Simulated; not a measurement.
# Monte Carlo simulation of the spins in CrPbO₃

CrPbO₃ (space group Pm3̄m, No. 221), with a = 4.011 Å. Classical Heisenberg spins (512 of them), simulated by Monte Carlo with exchange couplings computed with PBEsol with a Hubbard term (U − J = 3.5 eV on Cr, a chosen value on which the result depends).

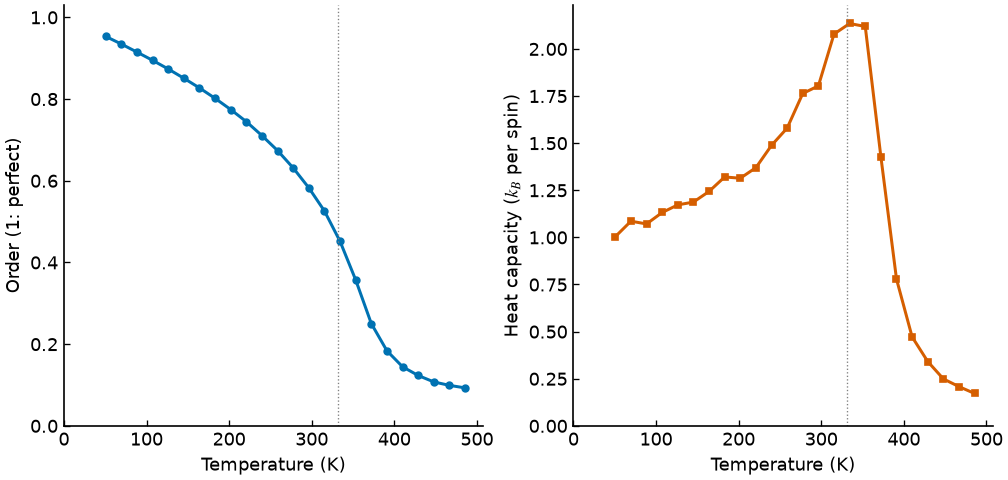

The heat capacity peaks near 332 K, where the ferromagnetic order breaks down. Mean-field theory with the same couplings puts the transition at 415 K, about 30 % higher, because it leaves out the fluctuations of neighbouring spins. Couplings and temperature belong to the order that was computed; the real material may order differently. Above the peak a little order remains because the simulated piece of crystal is finite, and the scatter of the points is statistical. Towards low temperature the heat capacity tends to one k_B per spin, not to zero: the spins are classical vectors.

The run (SCF, exchange couplings and bands, from a saved state, PBEsol+U, spin-polarised, CrPbO3, 5 atoms, k-mesh 8×8×8, cutoff 420 eV) took 2.6 min on 4 threads of Arm Neoverse V1, shared host. The earlier runs whose files it reads are not counted.
